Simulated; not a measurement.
Molecular dynamics, with input and output: CH5ClO2Ti (part 1 of 2)

System: CH5ClO2Ti.
Method: RKS r2SCAN-d3bj/def2-SVP.

The geometry comes from this level: PBE0-D4/def2-TZVP. Figures and captions count atoms from 1; the log counts them from 0 in places.

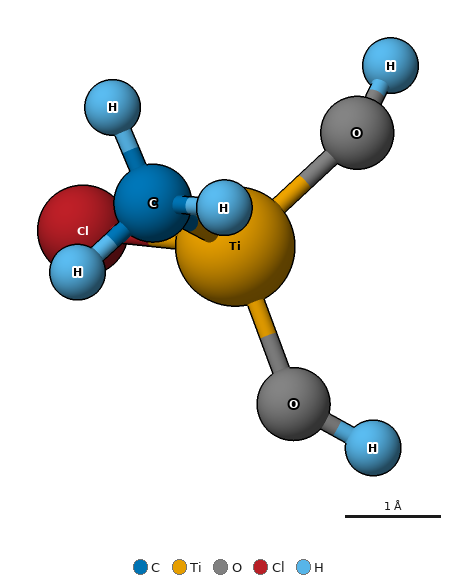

Figure 1. The structure as given in the input (ball-and-stick view, seen at a tilt). Sticks mark near contacts. Bond lengths as drawn: Cl–Ti 2.21 Å, C–H 1.09 Å, C–Ti 2.05 Å, H–O 0.96 Å and O–Ti 1.77 to 1.78 Å.

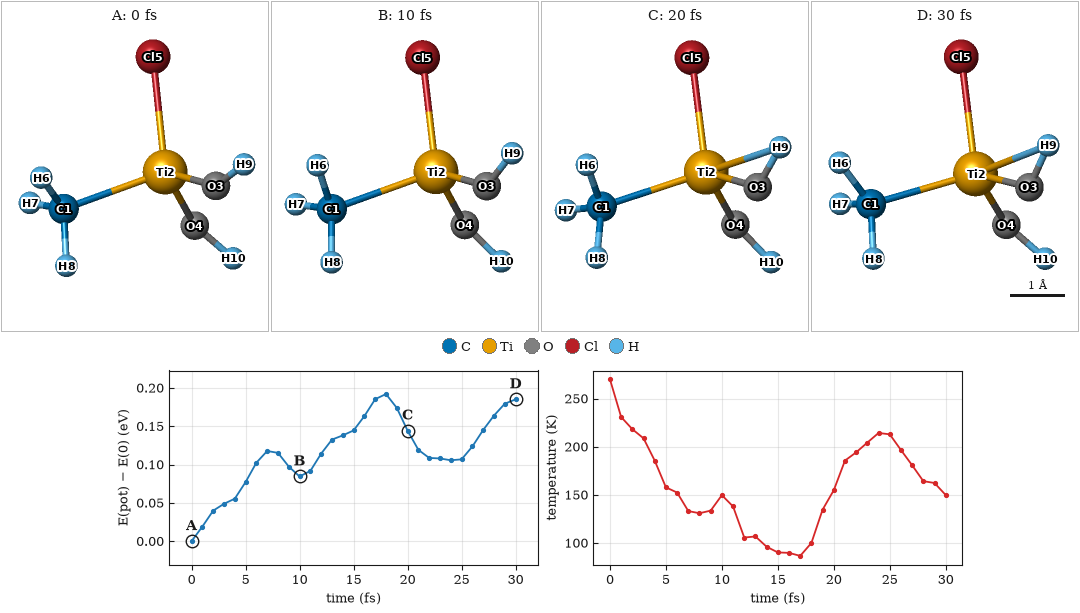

Figure 2. Frames of the molecular dynamics (ball-and-stick, seen at a tilt) above the curves, on which the letters mark them. The trajectory kept here has 31 frames over 30 fs. The temperature starts at 270 K, ranges from 86 to 270 K and averages 157 K over the second half. The potential energy ends 0.185 eV above its first value. After an unweighted best fit of the last frame on the first, the root-mean-square displacement is 0.17 Å, and H6 has moved furthest (0.27 Å).

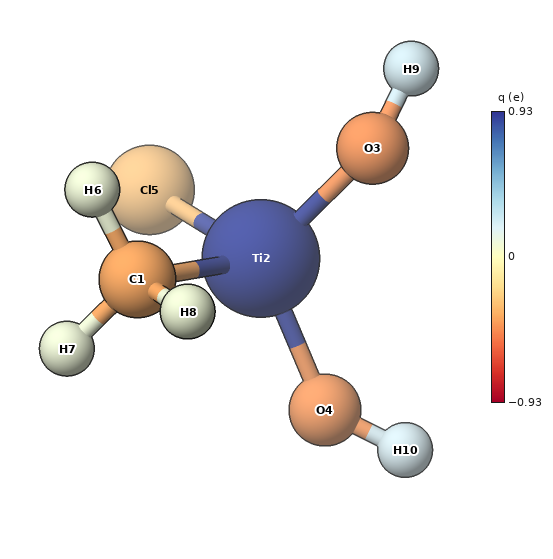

Figure 3. Mulliken charges, as the colour of each atom (ball-and-stick view, seen at a tilt; atoms are numbered from 1 in the order of the input). By element: C −0.39, Ti +0.89, O −0.45 to −0.44, Cl −0.30 and H +0.08 to +0.23 e.

The input and output of the run follow.

**Input**
```yaml
crystal:
  periodic: [false, false, false]
  atoms:
    - {symbol: C, position_ang: [-1.093242, -0.834559, -0.543512]}
    - {symbol: Ti, position_ang: [0.309487, 0.535732, 0.059901]}
    - {symbol: O, position_ang: [0.520821, 0.258765, 1.794101]}
    - {symbol: O, position_ang: [1.764681, 0.159175, -0.890963]}
    - {symbol: Cl, position_ang: [-0.536744, 2.530767, -0.397394]}
    - {symbol: H, position_ang: [-2.031799, -0.652436, -0.013023]}
    - {symbol: H, position_ang: [-1.248856, -0.726444, -1.620704]}
    - {symbol: H, position_ang: [-0.736483, -1.844579, -0.323578]}
    - {symbol: H, position_ang: [0.463100, 0.625113, 2.675062]}
    - {symbol: H, position_ang: [2.672237, -0.102635, -0.737089]}
basis:
  gaussian: {orbitals: def2-SVP}
hamiltonian: {xc: {name: r2SCAN}, dispersion: d3bj}
md: {timestep: 1 fs, n_steps: 30, ensemble: nvt_langevin, temperature: 300, initial_velocities: maxwell_boltzmann, friction: 0.01, seed: 949}
```

Command:
```bash
dft run in.yaml --threads 4 --pin off --events-out ev --progress --plain --max-ram 10444MiB
```

**Log**
```
Warning: the engine holds no damping parameters fitted to this dispersion correction and functional, so the run takes those fitted to r2scan beside the three-body term, which d3bj leaves out (hamiltonian.dispersion, under Limitations)
Functional definition: r2SCAN
  name "r2SCAN"
  cite "Furness, Kaplan, Ning, Perdew & Sun, J. Phys. Chem. Lett. 11, 8208 (2020) doi:10.1021/acs.jpclett.0c02405"
  cite "Furness, Kaplan, Ning, Perdew & Sun, J. Phys. Chem. Lett. 11, 9248 (2020) doi:10.1021/acs.jpclett.0c03077"
  parent r2scan
  parameter k0 = 0.174
  parameter k1 = 0.065
  parameter a1 = 4.9479
  exchange = r2scan_x(k0 = k0, k1 = k1, a1 = a1)
  correlation = r2scan_c
1309 factors; their error is unknown
mean field evaluation 1: about -40823.4352 eV, gradient 9.3e1 eV
mean field evaluation 2: about -40411.2543 eV, gradient 4.3e2 eV
mean field evaluation 4: about -40831.2560 eV, gradient 6.8e1 eV
mean field evaluation 8: about -40840.7956 eV, gradient 6.0e-1 eV
mean field evaluation 16: about -40840.7529 eV, gradient 4.9e-4 eV
mean field -40840.75285515 eV, -1500.8699845701 hartree, gradient 2.9e-5 eV, S^2 0.000000; 0 other end points of the search recorded, 0 dependent functions left out
the calculation of the forces begins
reference -40840.75289483 eV, -1500.8699860284 hartree; 33, 33 occupied and 83, 83 virtual orbitals, 1309 factors
md step     0: t =     0.00 fs  T =   270.0 K  F+E_penalty+E_count = -40840.81717869 eV  E_kin = 0.349002 eV  (31 SCF iters)
these checks for a lower state are left out or cut short: starts, cluster_reference, orbital_swaps, neighbouring_geometries, increment
1309 factors; their error is unknown
mean field -40840.73372002 eV, -1500.8692813673 hartree, gradient 2.0e-5 eV, S^2 0.000000; 0 other end points of the search recorded, 0 dependent functions left out
the calculation of the forces begins
reference -40840.73375978 eV, -1500.8692828285 hartree; 33, 33 occupied and 83, 83 virtual orbitals, 1309 factors
md step     1: t =     1.00 fs  T =   230.8 K  F+E_penalty+E_count = -40840.79808272 eV  E_kin = 0.298367 eV  (34 SCF iters)
[... from here on the SCF iterations and repeated set-up lines of each step are left out, up to the last step ...]
md step     2: t =     2.00 fs  T =   218.2 K  F+E_penalty+E_count = -40840.77736898 eV  E_kin = 0.282019 eV  (35 SCF iters)
md step     3: t =     3.00 fs  T =   208.7 K  F+E_penalty+E_count = -40840.76844894 eV  E_kin = 0.269758 eV  (34 SCF iters)
md step     4: t =     4.00 fs  T =   185.5 K  F+E_penalty+E_count = -40840.76173739 eV  E_kin = 0.239768 eV  (35 SCF iters)
md step     5: t =     5.00 fs  T =   157.7 K  F+E_penalty+E_count = -40840.74009352 eV  E_kin = 0.203872 eV  (35 SCF iters)
md step     6: t =     6.00 fs  T =   152.3 K  F+E_penalty+E_count = -40840.71480536 eV  E_kin = 0.196884 eV  (35 SCF iters)
md step     7: t =     7.00 fs  T =   133.1 K  F+E_penalty+E_count = -40840.69954890 eV  E_kin = 0.171990 eV  (35 SCF iters)
md step     8: t =     8.00 fs  T =   130.8 K  F+E_penalty+E_count = -40840.70202657 eV  E_kin = 0.169080 eV  (35 SCF iters)
md step     9: t =     9.00 fs  T =   133.5 K  F+E_penalty+E_count = -40840.71988809 eV  E_kin = 0.172607 eV  (34 SCF iters)
md step    10: t =    10.00 fs  T =   149.6 K  F+E_penalty+E_count = -40840.73281767 eV  E_kin = 0.193389 eV  (35 SCF iters)
md step    11: t =    11.00 fs  T =   137.8 K  F+E_penalty+E_count = -40840.72552097 eV  E_kin = 0.178171 eV  (35 SCF iters)
md step    12: t =    12.00 fs  T =   105.5 K  F+E_penalty+E_count = -40840.70296542 eV  E_kin = 0.136430 eV  (35 SCF iters)
md step    13: t =    13.00 fs  T =   106.7 K  F+E_penalty+E_count = -40840.68467520 eV  E_kin = 0.137897 eV  (35 SCF iters)
md step    14: t =    14.00 fs  T =    96.0 K  F+E_penalty+E_count = -40840.67922227 eV  E_kin = 0.124031 eV  (35 SCF iters)
md step    15: t =    15.00 fs  T =    90.1 K  F+E_penalty+E_count = -40840.67275279 eV  E_kin = 0.116439 eV  (36 SCF iters)
md step    16: t =    16.00 fs  T =    89.6 K  F+E_penalty+E_count = -40840.65407353 eV  E_kin = 0.115838 eV  (36 SCF iters)
md step    17: t =    17.00 fs  T =    86.5 K  F+E_penalty+E_count = -40840.63198423 eV  E_kin = 0.111777 eV  (32 SCF iters)
md step    18: t =    18.00 fs  T =    99.9 K  F+E_penalty+E_count = -40840.62528421 eV  E_kin = 0.129186 eV  (35 SCF iters)
md step    19: t =    19.00 fs  T =   134.6 K  F+E_penalty+E_count = -40840.64329927 eV  E_kin = 0.173924 eV  (35 SCF iters)
md step    20: t =    20.00 fs  T =   154.8 K  F+E_penalty+E_count = -40840.67296754 eV  E_kin = 0.200071 eV  (35 SCF iters)
md step    21: t =    21.00 fs  T =   185.5 K  F+E_penalty+E_count = -40840.69807436 eV  E_kin = 0.239830 eV  (35 SCF iters)
md step    22: t =    22.00 fs  T =   194.1 K  F+E_penalty+E_count = -40840.70860660 eV  E_kin = 0.250933 eV  (36 SCF iters)
md step    23: t =    23.00 fs  T =   204.3 K  F+E_penalty+E_count = -40840.70929653 eV  E_kin = 0.264063 eV  (34 SCF iters)
md step    24: t =    24.00 fs  T =   214.3 K  F+E_penalty+E_count = -40840.71164766 eV  E_kin = 0.276942 eV  (34 SCF iters)
md step    25: t =    25.00 fs  T =   212.8 K  F+E_penalty+E_count = -40840.71047411 eV  E_kin = 0.275096 eV  (35 SCF iters)
md step    26: t =    26.00 fs  T =   196.5 K  F+E_penalty+E_count = -40840.69370037 eV  E_kin = 0.254042 eV  (34 SCF iters)
md step    27: t =    27.00 fs  T =   180.7 K  F+E_penalty+E_count = -40840.67216137 eV  E_kin = 0.233583 eV  (34 SCF iters)
md step    28: t =    28.00 fs  T =   164.2 K  F+E_penalty+E_count = -40840.65336785 eV  E_kin = 0.212211 eV  (35 SCF iters)
md step    29: t =    29.00 fs  T =   162.2 K  F+E_penalty+E_count = -40840.63792153 eV  E_kin = 0.209709 eV  (35 SCF iters)
these checks for a lower state are left out or cut short: starts, cluster_reference, orbital_swaps, neighbouring_geometries, increment
1309 factors; their error is unknown
mean field -40840.56753161 eV, -1500.8631740557 hartree, gradient 1.7e-5 eV, S^2 0.000000; 0 other end points of the search recorded, 0 dependent functions left out
the calculation of the forces begins
reference -40840.56757211 eV, -1500.8631755441 hartree; 33, 33 occupied and 83, 83 virtual orbitals, 1309 factors
1309 factors; their error is unknown
mean field evaluation 256: about -40831.3018 eV, gradient 6.7e1 eV
mean field -40840.56753161 eV, -1500.8631740557 hartree, gradient 1.8e-5 eV, S^2 0.000000; 1 other end points of the search recorded, 0 dependent functions left out
the calculation of the forces begins
reference -40840.56757211 eV, -1500.8631755441 hartree; 33, 33 occupied and 83, 83 virtual orbitals, 1309 factors
md step    30: t =    30.00 fs  T =   149.7 K  F+E_penalty+E_count = -40840.63224989 eV  E_kin = 0.193530 eV  (32 SCF iters)
Total energy: -40840.63229039 eV, -1500.8655538971 hartree
Atom 0 at    -1.190134    -0.719943    -0.568335 Å, force    -0.272046     0.460159    -1.151134 eV/Å
Atom 1 at     0.318482     0.514050     0.106866 Å, force    -0.866038     0.900447    -0.736039 eV/Å
Atom 2 at     0.550749     0.276141     1.839142 Å, force    -0.221411     0.457957     0.788006 eV/Å
Atom 3 at     1.777663     0.146570    -0.801877 Å, force     0.197035    -0.231327    -0.298173 eV/Å
Atom 4 at    -0.510926     2.545079    -0.393638 Å, force     0.248870    -0.352199     0.209337 eV/Å
Atom 5 at    -2.213504    -0.327355    -0.359370 Å, force     0.422500    -0.392785     0.625771 eV/Å
Atom 6 at    -1.193383    -0.671336    -1.699837 Å, force     0.487846    -0.310080     0.749650 eV/Å
Atom 7 at    -0.961777    -1.736073    -0.198332 Å, force    -0.414779    -0.006839    -0.107196 eV/Å
Atom 8 at     0.299513     0.990889     2.458896 Å, force     0.175090    -0.477599    -0.108831 eV/Å
Atom 9 at     2.644960    -0.175964    -0.541769 Å, force     0.242931    -0.047734     0.028609 eV/Å
Dipole moment:     0.343426    -0.231625     0.371569 e Å
```

**Trajectory as extended XYZ (Å, eV, eV/Å), 31 frames, from step=0 to step=30**
```
10
Properties=species:S:1:pos:R:3:forces:R:3 step=0 time_fs=0.0 energy=-40840.81718 temperature=270.0
C    -1.0932   -0.8346   -0.5435    0.1650   0.1543   0.0727
Ti    0.3095    0.5357    0.0599    0.1882  -0.0651   0.0840
O     0.5208    0.2588    1.7941    0.0098  -0.1350  -0.5564
O     1.7647    0.1592   -0.8910   -0.5158   0.1450   0.0173
Cl   -0.5367    2.5308   -0.3974   -0.0076   0.0284  -0.0016
H    -2.0318   -0.6524   -0.0130   -0.2722   0.0674   0.1691
H    -1.2489   -0.7264   -1.6207   -0.0318   0.0455  -0.3182
H    -0.7365   -1.8446   -0.3236    0.1181  -0.2956   0.0695
H     0.4631    0.6251    2.6751   -0.0229   0.1619   0.3824
H     2.6722   -0.1026   -0.7371    0.3692  -0.1068   0.0814
10
Properties=species:S:1:pos:R:3:forces:R:3 step=1 time_fs=1.0 energy=-40840.79808 temperature=230.8
C    -1.0976   -0.8364   -0.5492    0.3727   0.1992   0.7477
Ti    0.3103    0.5370    0.0614    0.1497  -0.1668   0.0764
O     0.5188    0.2593    1.7993    0.0274  -0.2462  -0.8467
O     1.7633    0.1575   -0.8905   -0.0428   0.0183   0.0993
Cl   -0.5337    2.5292   -0.4003   -0.0206   0.0555  -0.0062
H    -2.0300   -0.6095   -0.0295   -0.3176  -0.0159   0.3103
H    -1.2647   -0.7261   -1.6043   -0.0381   0.0493  -1.0545
H    -0.7455   -1.8465   -0.3100    0.0021  -0.1979   0.0401
H     0.4482    0.6500    2.6637   -0.0465   0.2793   0.6293
H     2.6759   -0.1158   -0.7299   -0.0863   0.0250   0.0042
10
Properties=species:S:1:pos:R:3:forces:R:3 step=2 time_fs=2.0 energy=-40840.77737 temperature=218.2
C    -1.1020   -0.8381   -0.5541    0.4535   0.2438   1.1322
Ti    0.3108    0.5386    0.0628    0.1442  -0.2814   0.0470
O     0.5172    0.2598    1.8038    0.0050  -0.1322  -0.6294
O     1.7630    0.1559   -0.8908    0.3214  -0.0841   0.1923
Cl   -0.5309    2.5278   -0.4031   -0.0352   0.0873  -0.0113
H    -2.0297   -0.5665   -0.0430   -0.2585  -0.1213   0.3729
H    -1.2800   -0.7236   -1.5985   -0.0096   0.0127  -1.3969
H    -0.7558   -1.8507   -0.2965   -0.1295  -0.0373  -0.0129
H     0.4351    0.6765    2.6607   -0.0291   0.1709   0.3709
H     2.6792   -0.1280   -0.7213   -0.4622   0.1415  -0.0647
10
Properties=species:S:1:pos:R:3:forces:R:3 step=3 time_fs=3.0 energy=-40840.76845 temperature=208.7
C    -1.1058   -0.8392   -0.5573    0.3699   0.3156   1.0009
Ti    0.3113    0.5405    0.0640    0.1530  -0.4024   0.0241
O     0.5158    0.2600    1.8081   -0.0385   0.0766  -0.2689
O     1.7632    0.1550   -0.8913    0.4727  -0.1280   0.2560
Cl   -0.5283    2.5262   -0.4053   -0.0533   0.1292  -0.0185
H    -2.0305   -0.5241   -0.0547   -0.1287  -0.2413   0.3687
H    -1.2940   -0.7201   -1.6067    0.0989  -0.0863  -1.1382
H    -0.7700   -1.8574   -0.2810   -0.2560   0.1666  -0.0900
H     0.4219    0.7043    2.6595    0.0110  -0.0303  -0.0336
H     2.6785   -0.1397   -0.7141   -0.6290   0.2003  -0.1006
10
Properties=species:S:1:pos:R:3:forces:R:3 step=4 time_fs=4.0 energy=-40840.76174 temperature=185.5
C    -1.1084   -0.8401   -0.5588    0.1202   0.4897   0.4681
Ti    0.3118    0.5422    0.0650    0.1538  -0.5131   0.0016
O     0.5137    0.2601    1.8116   -0.0859   0.3053   0.0856
O     1.7636    0.1545   -0.8912    0.3009  -0.0684   0.2524
Cl   -0.5258    2.5245   -0.4069   -0.0712   0.1738  -0.0262
H    -2.0329   -0.4854   -0.0661    0.0472  -0.3659   0.3213
H    -1.3069   -0.7161   -1.6258    0.2753  -0.2311  -0.4425
H    -0.7884   -1.8630   -0.2633   -0.3375   0.3086  -0.1677
H     0.4098    0.7320    2.6573    0.0595  -0.2508  -0.4187
H     2.6717   -0.1485   -0.7100   -0.4624   0.1518  -0.0740
10
Properties=species:S:1:pos:R:3:forces:R:3 step=5 time_fs=5.0 energy=-40840.74009 temperature=157.7
C    -1.1109   -0.8410   -0.5593   -0.1299   0.7089  -0.0915
Ti    0.3123    0.5434    0.0661    0.1505  -0.6006  -0.0439
O     0.5113    0.2610    1.8147   -0.1202   0.4753   0.3180
O     1.7646    0.1538   -0.8907   -0.0678   0.0612   0.2115
Cl   -0.5239    2.5235   -0.4082   -0.0816   0.2028  -0.0302
H    -2.0344   -0.4516   -0.0768    0.1791  -0.4621   0.2819
H    -1.3186   -0.7149   -1.6468    0.4429  -0.3627   0.2501
H    -0.8110   -1.8659   -0.2445   -0.3664   0.3596  -0.2261
H     0.4003    0.7570    2.6529    0.0971  -0.4156  -0.6629
H     2.6625   -0.1547   -0.7084   -0.1037   0.0333  -0.0070
10
Properties=species:S:1:pos:R:3:forces:R:3 step=6 time_fs=6.0 energy=-40840.71481 temperature=152.3
C    -1.1135   -0.8416   -0.5601   -0.2676   0.8889  -0.4947
Ti    0.3132    0.5445    0.0675    0.1435  -0.6807  -0.1017
O     0.5094    0.2627    1.8176   -0.1215   0.4903   0.2812
O     1.7658    0.1532   -0.8898   -0.4315   0.1964   0.1668
Cl   -0.5224    2.5225   -0.4091   -0.0880   0.2240  -0.0325
H    -2.0310   -0.4213   -0.0846    0.2244  -0.5165   0.2534
H    -1.3258   -0.7185   -1.6647    0.5471  -0.4414   0.7484
H    -0.8365   -1.8669   -0.2271   -0.3588   0.3566  -0.2569
H     0.3924    0.7792    2.6423    0.1009  -0.4264  -0.6256
H     2.6535   -0.1619   -0.7062    0.2515  -0.0911   0.0615
10
Properties=species:S:1:pos:R:3:forces:R:3 step=7 time_fs=7.0 energy=-40840.69955 temperature=133.1
C    -1.1162   -0.8412   -0.5620   -0.2907   0.9945  -0.7064
Ti    0.3143    0.5456    0.0688    0.1406  -0.7625  -0.1630
O     0.5079    0.2646    1.8204   -0.0873   0.3456   0.0049
O     1.7675    0.1530   -0.8884   -0.7245   0.3147   0.1296
Cl   -0.5211    2.5216   -0.4094   -0.0939   0.2461  -0.0350
H    -2.0229   -0.3940   -0.0877    0.2068  -0.5370   0.2115
H    -1.3259   -0.7261   -1.6781    0.5707  -0.4580   1.0384
H    -0.8637   -1.8666   -0.2138   -0.3269   0.3318  -0.2604
H     0.3867    0.7984    2.6257    0.0677  -0.2763  -0.3385
H     2.6456   -0.1703   -0.7022    0.5374  -0.1990   0.1188
10
Properties=species:S:1:pos:R:3:forces:R:3 step=8 time_fs=8.0 energy=-40840.70203 temperature=130.8
C    -1.1187   -0.8394   -0.5650   -0.2052   1.0139  -0.6340
Ti    0.3153    0.5470    0.0701    0.1362  -0.8413  -0.2154
O     0.5067    0.2658    1.8226   -0.0329   0.1107  -0.3676
O     1.7689    0.1534   -0.8866   -0.8146   0.3644   0.1185
Cl   -0.5198    2.5209   -0.4092   -0.1007   0.2725  -0.0383
H    -2.0116   -0.3715   -0.0874    0.1317  -0.5112   0.1714
H    -1.3201   -0.7358   -1.6817    0.5143  -0.4219   1.0191
H    -0.8914   -1.8639   -0.2033   -0.2726   0.2885  -0.2486
H     0.3835    0.8154    2.6061    0.0135  -0.0344   0.0565
H     2.6409   -0.1794   -0.6975    0.6302  -0.2411   0.1385
10
Properties=species:S:1:pos:R:3:forces:R:3 step=9 time_fs=9.0 energy=-40840.71989 temperature=133.5
C    -1.1212   -0.8362   -0.5692   -0.0157   0.9796  -0.2745
Ti    0.3161    0.5486    0.0715    0.1394  -0.9164  -0.2687
O     0.5059    0.2669    1.8245    0.0131  -0.0983  -0.6535
O     1.7695    0.1539   -0.8848   -0.5345   0.2714   0.1784
Cl   -0.5188    2.5204   -0.4091   -0.1084   0.3019  -0.0417
H    -1.9978   -0.3555   -0.0833   -0.0080  -0.4293   0.1403
H    -1.3100   -0.7482   -1.6748    0.3856  -0.3385   0.6714
H    -0.9185   -1.8576   -0.1954   -0.1910   0.1889  -0.2095
H     0.3795    0.8326    2.5873   -0.0339   0.1811   0.3767
H     2.6424   -0.1899   -0.6922    0.3535  -0.1404   0.0812
```

The run behind this (10 atoms in its input) took 77 s of wall time on 4 threads of Arm Neoverse V2. The host was shared, so the time is rough. The program was a development build.
